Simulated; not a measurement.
**CH₄BNO: a spread of methods and bases**

Aim: run CH₄BNO under a spread of inputs, and see what each costs and gives.

The runs use an electronic-structure code, Gaussian basis; the settings change from run to run.

1 further run of the same task is left out (it didn't finish).

## 1. The relaxed structure

The structure was relaxed beforehand with PBE0-D4 in a triple-zeta def2 set.

SMILES `BN=CO`, 8 atoms, charge 0, spin multiplicity 1.

Atoms are counted from 1 here; the program's logs count them from 0.

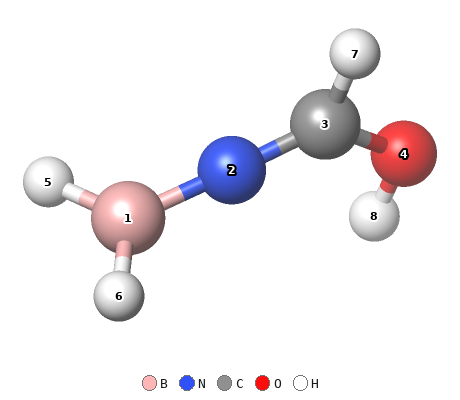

The structure; boron pink, nitrogen blue, carbon grey, oxygen red, hydrogen white; atoms are numbered from 1 in the order of the file.

As a file:

```xyz
8
charge 0, multiplicity 1
B    -0.5822    1.2732   -0.6420
N     0.1124    0.2562   -0.0617
C     0.7759   -0.6442    0.4681
O     0.3312   -1.8837    0.7370
H    -0.5653    1.3873   -1.8352
H    -1.2053    2.0267    0.0516
H     1.8136   -0.5305    0.7814
H    -0.5881   -1.9423    0.4451
```

## 2. B3LYP5/ANO-RCC-VTZP

Options: coordinates scaled by 0.92, high accuracy, the search for lower states set to full.

in.yaml reads:

```yaml
crystal:
  periodic: [false, false, false]
  atoms:
    - {symbol: B, position_ang: [-0.535658, 1.171387, -0.590619]}
    - {symbol: N, position_ang: [0.103435, 0.235735, -0.056803]}
    - {symbol: C, position_ang: [0.713870, -0.592690, 0.430640]}
    - {symbol: O, position_ang: [0.304721, -1.733002, 0.678017]}
    - {symbol: H, position_ang: [-0.520063, 1.276356, -1.688379]}
    - {symbol: H, position_ang: [-1.108895, 1.864599, 0.047503]}
    - {symbol: H, position_ang: [1.668472, -0.488063, 0.718862]}
    - {symbol: H, position_ang: [-0.541056, -1.786947, 0.409536]}
basis:
  gaussian: {orbitals: ANO-RCC-VTZP}
hamiltonian: {xc: {name: B3LYP5}}
accuracy: high
scf: {lower_state_search: full}
```

Run with:

```
$ dft run in.yaml --threads 2 --pin off --events-out ev --progress --plain --max-ram 4352MiB
```

The program printed:

```text
Functional definition: B3LYP5
  name "B3LYP5"
  cite "Stephens, Devlin, Chabalowski & Frisch, J. Phys. Chem. 98, 11623 (1994) doi:10.1021/j100096a001"
  cite "Becke, Phys. Rev. A 38, 3098 (1988) doi:10.1103/PhysRevA.38.3098"
  cite "Lee, Yang & Parr, Phys. Rev. B 37, 785 (1988) doi:10.1103/PhysRevB.37.785"
  cite "Vosko, Wilk & Nusair, Can. J. Phys. 58, 1200 (1980) doi:10.1139/p80-159"
  parameter a0 = 0.2
  parameter ax = 0.72
  parameter ac = 0.81
  exchange = (1 - a0 - ax)*slater_x + ax*b88_x + a0*exact_x
  correlation = (1 - ac)*vwn5_c + ac*lyp_c
3318 factors; integrals over basis functions are off by at most 3.1e-9 eV
mean field evaluation 1: about -5307.4464 eV, gradient 6.9e1 eV
mean field evaluation 2: about -5307.4438 eV, gradient 6.9e1 eV
mean field evaluation 4: about -5315.7997 eV, gradient 1.5e1 eV
mean field evaluation 8: about -5316.2115 eV, gradient 3.7e-1 eV
mean field evaluation 16: about -5316.2116 eV, gradient 1.4e-5 eV
mean field -5316.21161009 eV, -195.3671732130 hartree, gradient 4.7e-8 eV, S^2 0.000000; 0 other end points of the search recorded, 0 dependent functions left out
reference -5316.21165389 eV, -195.3671748227 hartree; 15, 15 occupied and 161, 161 virtual orbitals, 3318 factors
Total energy: -5316.21165389 eV, -195.3671748227 hartree
Relativity: scalar
```

It took 1.8 min on 2 threads of Arm Neoverse N1, shared host; peak memory 0.89 GiB.

## 3. BHLYP/ANO-RCC-VTZP

Options: D3(BJ) with three-body dispersion.

in.yaml reads:

```yaml
crystal:
  periodic: [false, false, false]
  atoms:
    - {symbol: B, position_ang: [-0.582237, 1.273247, -0.641977]}
    - {symbol: N, position_ang: [0.112429, 0.256233, -0.061743]}
    - {symbol: C, position_ang: [0.775945, -0.644229, 0.468087]}
    - {symbol: O, position_ang: [0.331219, -1.883697, 0.736975]}
    - {symbol: H, position_ang: [-0.565286, 1.387344, -1.835195]}
    - {symbol: H, position_ang: [-1.205321, 2.026739, 0.051633]}
    - {symbol: H, position_ang: [1.813556, -0.530503, 0.781371]}
    - {symbol: H, position_ang: [-0.588104, -1.942333, 0.445148]}
basis:
  gaussian: {orbitals: ANO-RCC-VTZP}
hamiltonian: {xc: {name: BHLYP}, dispersion: d3bjatm}
```

Same command.

The program printed:

```text
Functional definition: BHLYP
  name "BHLYP"
  cite "Becke, J. Chem. Phys. 98, 1372 (1993) doi:10.1063/1.464304"
  cite "Becke, Phys. Rev. A 38, 3098 (1988) doi:10.1103/PhysRevA.38.3098"
  cite "Lee, Yang & Parr, Phys. Rev. B 37, 785 (1988) doi:10.1103/PhysRevB.37.785"
  parameter a = 0.5
  exchange = (1 - a)*b88_x + a*exact_x
  correlation = lyp_c
1307 factors; their error is unknown
mean field evaluation 1: about -5313.3378 eV, gradient 5.0e1 eV
mean field evaluation 2: about -5312.7108 eV, gradient 5.3e1 eV
mean field evaluation 4: about -5317.8315 eV, gradient 3.2e0 eV
mean field evaluation 8: about -5317.8496 eV, gradient 5.2e-2 eV
mean field evaluation 16: about -5317.8706 eV, gradient 2.5e-5 eV
mean field -5317.87062705 eV, -195.4281409621 hartree, gradient 2.5e-5 eV, S^2 0.000000; 0 other end points of the search recorded, 0 dependent functions left out
reference -5317.87081328 eV, -195.4281478056 hartree; 15, 15 occupied and 161, 161 virtual orbitals, 1307 factors
Total energy: -5318.01844832 eV, -195.4335732935 hartree
Relativity: scalar
```

Run time: 7 s. Hardware: 2 threads of Arm Neoverse N1, shared host.

## 4. B2PLYP/aug-pcseg-2

Set apart from the defaults: relativity set to scalar, the search for lower states set to light.

Edit in.yaml of step 3 so:

```diff
@@ -12,3 +12,4 @@
 basis:
-  gaussian: {orbitals: ANO-RCC-VTZP}
-hamiltonian: {xc: {name: BHLYP}, dispersion: d3bjatm}
+  gaussian: {orbitals: aug-pcseg-2}
+hamiltonian: {xc: {name: B2PLYP}, pseudopotentials: {relativity: scalar}}
+scf: {lower_state_search: light}
```

Same command.

The program printed, cut to the lines that bear on the results:

```text
Functional definition: B2PLYP
  name "B2PLYP"
  cite "Grimme, J. Chem. Phys. 124, 034108 (2006) doi:10.1063/1.2148954"
  cite "Becke, Phys. Rev. A 38, 3098 (1988) doi:10.1103/PhysRevA.38.3098"
  cite "Lee, Yang & Parr, Phys. Rev. B 37, 785 (1988) doi:10.1103/PhysRevB.37.785"
[...]
1697 factors; integrals over basis functions are off by at most 9.0e-4 eV
[...]
mean field -5310.03803257 eV, -195.1402984238 hartree, gradient 5.9e-7 eV, S^2 0.000000; 0 other end points of the search recorded, 0 dependent functions left out
4 core orbitals not correlated: weight in the atoms' cores, before any rotation towards them, 1.000 or more for the frozen orbitals, at most 0.000 for the correlated occupied ones
reference -5310.03821628 eV, -195.1403051749 hartree; 11, 11 occupied and 261, 261 virtual orbitals, 1697 factors
second order -23.09065803 eV of doubles, -0.00000000 eV of singles
Total energy: -5316.27269394 eV, -195.3694180034 hartree
Relativity: scalar
```

It took 21 s on 2 threads of Arm Neoverse N1, shared host; peak memory 0.9 GiB.

## 5. B3LYP5/def2-TZVP

Set apart from the defaults: relativity set to none, the search for lower states set to light.

Edit in.yaml of step 4 so:

```diff
@@ -12,4 +12,5 @@
 basis:
-  gaussian: {orbitals: aug-pcseg-2}
-hamiltonian: {xc: {name: B2PLYP}, pseudopotentials: {relativity: scalar}}
+  gaussian: {orbitals: def2-TZVP}
+hamiltonian: {xc: {name: B3LYP5}, pseudopotentials: {relativity: none}}
 scf: {lower_state_search: light}
+output: {forces: true}
```

Launched as before.

The program printed, cut to the lines that bear on the results:

```text
Functional definition: B3LYP5
  name "B3LYP5"
  cite "Stephens, Devlin, Chabalowski & Frisch, J. Phys. Chem. 98, 11623 (1994) doi:10.1021/j100096a001"
  cite "Becke, Phys. Rev. A 38, 3098 (1988) doi:10.1103/PhysRevA.38.3098"
  cite "Lee, Yang & Parr, Phys. Rev. B 37, 785 (1988) doi:10.1103/PhysRevB.37.785"
  cite "Vosko, Wilk & Nusair, Can. J. Phys. 58, 1200 (1980) doi:10.1139/p80-159"
[...]
831 factors; their error is unknown
[...]
mean field -5315.01268342 eV, -195.3231134707 hartree, gradient 2.1e-5 eV, S^2 0.000000; 0 other end points of the search recorded, 0 dependent functions left out
[...]
reference -5315.01292063 eV, -195.3231221878 hartree; 15, 15 occupied and 133, 133 virtual orbitals, 831 factors
Total energy: -5315.01292063 eV, -195.3231221878 hartree
Atom 0 at    -0.582237     1.273247    -0.641977 Å, force    -0.088394     0.144130    -0.078582 eV/Å
Atom 1 at     0.112429     0.256233    -0.061743 Å, force    -0.040464     0.058226    -0.033755 eV/Å
Atom 2 at     0.775945    -0.644229     0.468087 Å, force     0.287904     0.234875     0.018127 eV/Å
Atom 3 at     0.331219    -1.883697     0.736975 Å, force     0.000098    -0.328945     0.111542 eV/Å
Atom 4 at    -0.565286     1.387344    -1.835195 Å, force    -0.013973     0.009905     0.076941 eV/Å
Atom 5 at    -1.205321     2.026739     0.051633 Å, force     0.032972    -0.037089    -0.061344 eV/Å
Atom 6 at     1.813556    -0.530503     0.781371 Å, force    -0.023462    -0.012898    -0.003556 eV/Å
Atom 7 at    -0.588104    -1.942333     0.445148 Å, force    -0.154680    -0.068203    -0.029374 eV/Å
Dipole moment:     0.036596    -0.246539     0.095900 e Å
```

Run time: 3.3 s. Hardware: 2 threads of Arm Neoverse N1, shared host.

Largest force 0.372 eV/Å, dipole 1.28 D.

## 6. rPW86-PBE/def2-mTZVPP

Options: charge +1, multiplicity 2, coordinates scaled by 0.92, relativity set to none, the search for lower states set to off.

in.yaml reads:

```yaml
crystal:
  periodic: [false, false, false]
  atoms:
    - {symbol: B, position_ang: [-0.535658, 1.171387, -0.590619]}
    - {symbol: N, position_ang: [0.103435, 0.235735, -0.056803]}
    - {symbol: C, position_ang: [0.713870, -0.592690, 0.430640]}
    - {symbol: O, position_ang: [0.304721, -1.733002, 0.678017]}
    - {symbol: H, position_ang: [-0.520063, 1.276356, -1.688379]}
    - {symbol: H, position_ang: [-1.108895, 1.864599, 0.047503]}
    - {symbol: H, position_ang: [1.668472, -0.488063, 0.718862]}
    - {symbol: H, position_ang: [-0.541056, -1.786947, 0.409536]}
basis:
  gaussian: {orbitals: def2-mTZVPP}
total_charge: 1
magnetization: {spin_polarized: true, initial_magnetization: 1}
hamiltonian: {xc: {name: rPW86-PBE}, pseudopotentials: {relativity: none}}
scf: {lower_state_search: off}
output: {forces: true}
```

The command is unchanged.

The program printed, cut to the lines that bear on the results:

```text
Functional definition: rPW86-PBE
  name "rPW86-PBE"
  cite "Murray, Lee & Langreth, J. Chem. Theory Comput. 5, 2754 (2009) doi:10.1021/ct900365q"
  cite "Perdew, Burke & Ernzerhof, Phys. Rev. Lett. 77, 3865 (1996) doi:10.1103/PhysRevLett.77.3865"
  parent pbe
[...]
895 factors; their error is unknown
[...]
mean field -5316.58679270 eV, -195.3809609196 hartree, gradient 9.5e-6 eV, S^2 0.752136; 0 other end points of the search recorded, 0 dependent functions left out
[...]
reference -5316.58688187 eV, -195.3809641966 hartree; 15, 14 occupied and 91, 92 virtual orbitals, 895 factors
Total energy: -5316.58688187 eV, -195.3809641966 hartree
Atom 0 at    -0.535658     1.171387    -0.590619 Å, force    -0.313379     0.620152    -0.315506 eV/Å
Atom 1 at     0.103435     0.235735    -0.056803 Å, force    -6.215558     7.978723    -4.808514 eV/Å
Atom 2 at     0.713870    -0.592690     0.430640 Å, force     7.508971    -6.545914     4.762703 eV/Å
Atom 3 at     0.304721    -1.733002     0.678017 Å, force     3.264367    -4.665710     2.686330 eV/Å
Atom 4 at    -0.520063     1.276356    -1.688379 Å, force    -0.274655     0.770993    -3.408055 eV/Å
Atom 5 at    -1.108895     1.864599     0.047503 Å, force    -1.958902     2.453750     1.557455 eV/Å
Atom 6 at     1.668472    -0.488063     0.718862 Å, force     4.066741     0.599580     1.175823 eV/Å
Atom 7 at    -0.541056    -1.786947     0.409536 Å, force    -6.077586    -1.211575    -1.650236 eV/Å
Dipole moment:    -0.206994     0.197099    -0.136977 e Å
Checks for a lower state left out: stability, starts, cluster_reference, orbital_swaps, neighbouring_geometries, increment
```

Wall time 4.5 s (2 threads of Arm Neoverse N1, shared host).

Largest force 11.199 eV/Å, ⟨S²⟩ 0.752.

## 7. PBE/cc-pVTZ-DK

Set apart from the defaults: unrestricted orbitals.

in.yaml reads:

```yaml
crystal:
  periodic: [false, false, false]
  atoms:
    - {symbol: B, position_ang: [-0.582237, 1.273247, -0.641977]}
    - {symbol: N, position_ang: [0.112429, 0.256233, -0.061743]}
    - {symbol: C, position_ang: [0.775945, -0.644229, 0.468087]}
    - {symbol: O, position_ang: [0.331219, -1.883697, 0.736975]}
    - {symbol: H, position_ang: [-0.565286, 1.387344, -1.835195]}
    - {symbol: H, position_ang: [-1.205321, 2.026739, 0.051633]}
    - {symbol: H, position_ang: [1.813556, -0.530503, 0.781371]}
    - {symbol: H, position_ang: [-0.588104, -1.942333, 0.445148]}
basis:
  gaussian: {orbitals: cc-pVTZ-DK}
magnetization: {spin_polarized: true, initial_magnetization: 0}
hamiltonian: {xc: {name: PBE}}
output: {forces: true}
```

Same command.

The program printed, cut to the lines that bear on the results:

```text
Functional definition: PBE
  name "PBE"
  cite "Perdew, Burke & Ernzerhof, Phys. Rev. Lett. 77, 3865 (1996) doi:10.1103/PhysRevLett.77.3865"
  parent pbe
[...]
963 factors; their error is unknown
[...]
mean field -5313.97024460 eV, -195.2848045505 hartree, gradient 6.5e-6 eV, S^2 0.000000; 0 other end points of the search recorded, 0 dependent functions left out
[...]
reference -5313.97028076 eV, -195.2848058795 hartree; 15, 15 occupied and 161, 161 virtual orbitals, 963 factors
Total energy: -5313.97028076 eV, -195.2848058795 hartree
Relativity: scalar
Atom 0 at    -0.582237     1.273247    -0.641977 Å, force    -0.069910     0.104278    -0.058786 eV/Å
Atom 1 at     0.112429     0.256233    -0.061743 Å, force    -0.377592     0.610469    -0.335003 eV/Å
Atom 2 at     0.775945    -0.644229     0.468087 Å, force     0.466833    -0.148130     0.208462 eV/Å
Atom 3 at     0.331219    -1.883697     0.736975 Å, force     0.318647    -0.688209     0.341185 eV/Å
Atom 4 at    -0.565286     1.387344    -1.835195 Å, force    -0.005658     0.021153    -0.130823 eV/Å
Atom 5 at    -1.205321     2.026739     0.051633 Å, force    -0.072778     0.088114     0.067126 eV/Å
Atom 6 at     1.813556    -0.530503     0.781371 Å, force     0.224985     0.016670     0.070666 eV/Å
Atom 7 at    -0.588104    -1.942333     0.445148 Å, force    -0.484526    -0.004346    -0.162828 eV/Å
Dipole moment:     0.046399    -0.289414     0.113748 e Å
```

Wall time 5 s (2 threads of Arm Neoverse N1, shared host).

Largest force 0.832 eV/Å, dipole 1.51 D, ⟨S²⟩ 0.000.

## 8. LC-wPBE/def2-mTZVPP

Options: finite nuclei.

Edit in.yaml of step 7 so:

```diff
@@ -12,5 +12,4 @@
 basis:
-  gaussian: {orbitals: cc-pVTZ-DK}
-magnetization: {spin_polarized: true, initial_magnetization: 0}
-hamiltonian: {xc: {name: PBE}}
+  gaussian: {orbitals: def2-mTZVPP, nuclear_model: gaussian}
+hamiltonian: {xc: {name: LC-wPBE}}
 output: {forces: true}
```

Same command.

The program printed, cut to the lines that bear on the results:

```text
Functional definition: LC-wPBE
  name "LC-wPBE"
  cite "Vydrov & Scuseria, J. Chem. Phys. 125, 234109 (2006) doi:10.1063/1.2409292"
  cite "Heyd & Scuseria, J. Chem. Phys. 120, 7274 (2004) doi:10.1063/1.1668634"
  cite "Ernzerhof & Perdew, J. Chem. Phys. 109, 3313 (1998) doi:10.1063/1.476928"
  cite "Perdew, Burke & Ernzerhof, Phys. Rev. Lett. 77, 3865 (1996) doi:10.1103/PhysRevLett.77.3865"
  parent pbe
[...]
895 factors; their error is unknown
341 factors; integrals over basis functions are off by at most 2.3e-5 eV
[...]
mean field -5313.86923506 eV, -195.2810925186 hartree, gradient 1.7e-5 eV, S^2 0.000000; 0 other end points of the search recorded, 0 dependent functions left out
[...]
reference -5313.86923507 eV, -195.2810925189 hartree; 15, 15 occupied and 91, 91 virtual orbitals, 895 factors
Total energy: -5313.86923507 eV, -195.2810925189 hartree
Atom 0 at    -0.582237     1.273247    -0.641977 Å, force    -0.107107     0.154600    -0.088496 eV/Å
Atom 1 at     0.112429     0.256233    -0.061743 Å, force     0.125060    -0.285771     0.138844 eV/Å
Atom 2 at     0.775945    -0.644229     0.468087 Å, force     0.063860     0.216797    -0.051711 eV/Å
Atom 3 at     0.331219    -1.883697     0.736975 Å, force    -0.097644    -0.004475    -0.031454 eV/Å
Atom 4 at    -0.565286     1.387344    -1.835195 Å, force     0.007456    -0.015338     0.072006 eV/Å
Atom 5 at    -1.205321     2.026739     0.051633 Å, force     0.042944    -0.050885    -0.032519 eV/Å
Atom 6 at     1.813556    -0.530503     0.781371 Å, force    -0.018264     0.022410    -0.013754 eV/Å
Atom 7 at    -0.588104    -1.942333     0.445148 Å, force    -0.016305    -0.037338     0.007085 eV/Å
Dipole moment:     0.038655    -0.243037     0.095411 e Å
```

It took 2.6 s on 2 threads of Arm Neoverse N1, shared host.

Largest force 0.341 eV/Å, dipole 1.27 D.

## 9. PBE0/def2-TZVPP

Set apart from the defaults: D4 dispersion, the search for lower states set to light.

Edit in.yaml of step 8 so:

```diff
@@ -12,4 +12,5 @@
 basis:
-  gaussian: {orbitals: def2-mTZVPP, nuclear_model: gaussian}
-hamiltonian: {xc: {name: LC-wPBE}}
+  gaussian: {orbitals: def2-TZVPP}
+hamiltonian: {xc: {name: PBE0}, dispersion: d4}
+scf: {lower_state_search: light}
 output: {forces: true}
```

The command is unchanged.

The program printed, cut to the lines that bear on the results:

```text
Functional definition: PBE0
  name "PBE0"
  cite "Adamo & Barone, J. Chem. Phys. 110, 6158 (1999) doi:10.1063/1.478522"
  cite "Perdew, Burke & Ernzerhof, Phys. Rev. Lett. 77, 3865 (1996) doi:10.1103/PhysRevLett.77.3865"
  parent pbe
[...]
891 factors; their error is unknown
[...]
mean field -5311.53260882 eV, -195.1952230879 hartree, gradient 1.7e-5 eV, S^2 0.000000; 0 other end points of the search recorded, 0 dependent functions left out
[...]
reference -5311.53263849 eV, -195.1952241784 hartree; 15, 15 occupied and 165, 165 virtual orbitals, 891 factors
Total energy: -5311.62096517 eV, -195.1984701240 hartree
Atom 0 at    -0.582237     1.273247    -0.641977 Å, force    -0.002583     0.009192    -0.003743 eV/Å
Atom 1 at     0.112429     0.256233    -0.061743 Å, force    -0.003005     0.001067    -0.001751 eV/Å
Atom 2 at     0.775945    -0.644229     0.468087 Å, force     0.024432     0.008293     0.005516 eV/Å
Atom 3 at     0.331219    -1.883697     0.736975 Å, force    -0.108002    -0.011798    -0.032486 eV/Å
Atom 4 at    -0.565286     1.387344    -1.835195 Å, force    -0.000600    -0.001292     0.018111 eV/Å
Atom 5 at    -1.205321     2.026739     0.051633 Å, force     0.009295    -0.011271    -0.010965 eV/Å
Atom 6 at     1.813556    -0.530503     0.781371 Å, force    -0.024564     0.001036    -0.008646 eV/Å
Atom 7 at    -0.588104    -1.942333     0.445148 Å, force     0.105027     0.004772     0.033964 eV/Å
Dipole moment:     0.038444    -0.251844     0.098322 e Å
```

Run time: 4.5 s. Hardware: 2 threads of Arm Neoverse N1, shared host.

Largest force 0.113 eV/Å, dipole 1.31 D.

## 10. PBE0/def2-mTZVPP

This run has multiplicity 3, coordinates scaled by 0.96.

in.yaml reads:

```yaml
crystal:
  periodic: [false, false, false]
  atoms:
    - {symbol: B, position_ang: [-0.558948, 1.222317, -0.616298]}
    - {symbol: N, position_ang: [0.107932, 0.245984, -0.059273]}
    - {symbol: C, position_ang: [0.744907, -0.618459, 0.449363]}
    - {symbol: O, position_ang: [0.317970, -1.808350, 0.707496]}
    - {symbol: H, position_ang: [-0.542675, 1.331850, -1.761787]}
    - {symbol: H, position_ang: [-1.157108, 1.945669, 0.049568]}
    - {symbol: H, position_ang: [1.741014, -0.509283, 0.750116]}
    - {symbol: H, position_ang: [-0.564580, -1.864640, 0.427342]}
basis:
  gaussian: {orbitals: def2-mTZVPP}
magnetization: {spin_polarized: true, initial_magnetization: 2}
hamiltonian: {xc: {name: PBE0}}
output: {forces: true}
```

The command is unchanged.

The program printed, cut to the lines that bear on the results:

```text
Functional definition: PBE0
  name "PBE0"
  cite "Adamo & Barone, J. Chem. Phys. 110, 6158 (1999) doi:10.1063/1.478522"
  cite "Perdew, Burke & Ernzerhof, Phys. Rev. Lett. 77, 3865 (1996) doi:10.1103/PhysRevLett.77.3865"
  parent pbe
[...]
895 factors; their error is unknown
[...]
mean field -5305.32351995 eV, -194.9670432807 hartree, gradient 1.1e-5 eV, S^2 2.010145; 4 other end points of the search recorded, 0 dependent functions left out
[...]
reference -5305.32355033 eV, -194.9670443970 hartree; 16, 14 occupied and 90, 92 virtual orbitals, 895 factors
Total energy: -5305.32355033 eV, -194.9670443970 hartree
Atom 0 at    -0.558948     1.222317    -0.616298 Å, force     0.731203    -1.108668     0.623802 eV/Å
Atom 1 at     0.107932     0.245984    -0.059273 Å, force    -9.308313    11.003457    -6.880555 eV/Å
Atom 2 at     0.744907    -0.618459     0.449363 Å, force    10.728317    -8.009311     6.348679 eV/Å
Atom 3 at     0.317970    -1.808350     0.707496 Å, force    -0.206222    -3.380640     1.074563 eV/Å
Atom 4 at    -0.542675     1.331850    -1.761787 Å, force    -0.144538     0.431755    -1.750932 eV/Å
Atom 5 at    -1.157108     1.945669     0.049568 Å, force    -1.002291     1.288843     0.778519 eV/Å
Atom 6 at     1.741014    -0.509283     0.750116 Å, force     1.480282     0.228183     0.424749 eV/Å
Atom 7 at    -0.564580    -1.864640     0.427342 Å, force    -2.278438    -0.453619    -0.618825 eV/Å
Dipole moment:    -0.216926    -0.078260    -0.047023 e Å
```

It took 6 s on 2 threads of Arm Neoverse N1, shared host.

Largest force 15.971 eV/Å, dipole 1.13 D, ⟨S²⟩ 2.010.

## 11. The runs in one table

```csv
level,charge,multiplicity,geometry,functions,energy (eV),time
B3LYP5/ANO-RCC-VTZP,0,1,scaled,176,-5316.212,1.8 min
BHLYP/ANO-RCC-VTZP,0,1,relaxed,176,-5318.018,7 s
B2PLYP/aug-pcseg-2,0,1,relaxed,276,-5316.273,21 s
B3LYP5/def2-TZVP,0,1,relaxed,148,-5315.013,3.3 s
rPW86-PBE/def2-mTZVPP,1,2,scaled,106,-5316.587,4.5 s
PBE/cc-pVTZ-DK,0,1,relaxed,176,-5313.970,5 s
LC-wPBE/def2-mTZVPP,0,1,relaxed,106,-5313.869,2.6 s
PBE0/def2-TZVPP,0,1,relaxed,180,-5311.621,4.5 s
PBE0/def2-mTZVPP,0,3,scaled,106,-5305.324,6 s
```

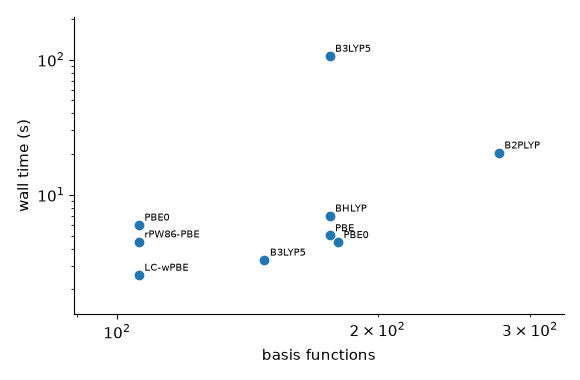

Wall time against the number of basis functions (shared host).

## 12. Summary of results

```
                                         quantity                         value
                                             runs                             9
                                         quickest    LC-wPBE/def2-mTZVPP, 2.6 s
                                          slowest  B3LYP5/ANO-RCC-VTZP, 1.8 min
spread of total energies, same state and geometry                        6.4 eV
                  dipole, same state and geometry                1.27 to 1.51 D
```

**Reading.** B3LYP5/ANO-RCC-VTZP took 42 times as long as LC-wPBE/def2-mTZVPP. The jobs differ in tasks and options as well as level. Total energies at one charge and spin differ by 6 eV between levels, so only differences within one level mean anything. At the PBE0-D4/def2-TZVP geometry and in the same state, runs without warnings or point charges leave forces up to 0.83 eV/Å (PBE/cc-pVTZ-DK). At that geometry and state the dipole changes by 19 % between the lowest and highest value.
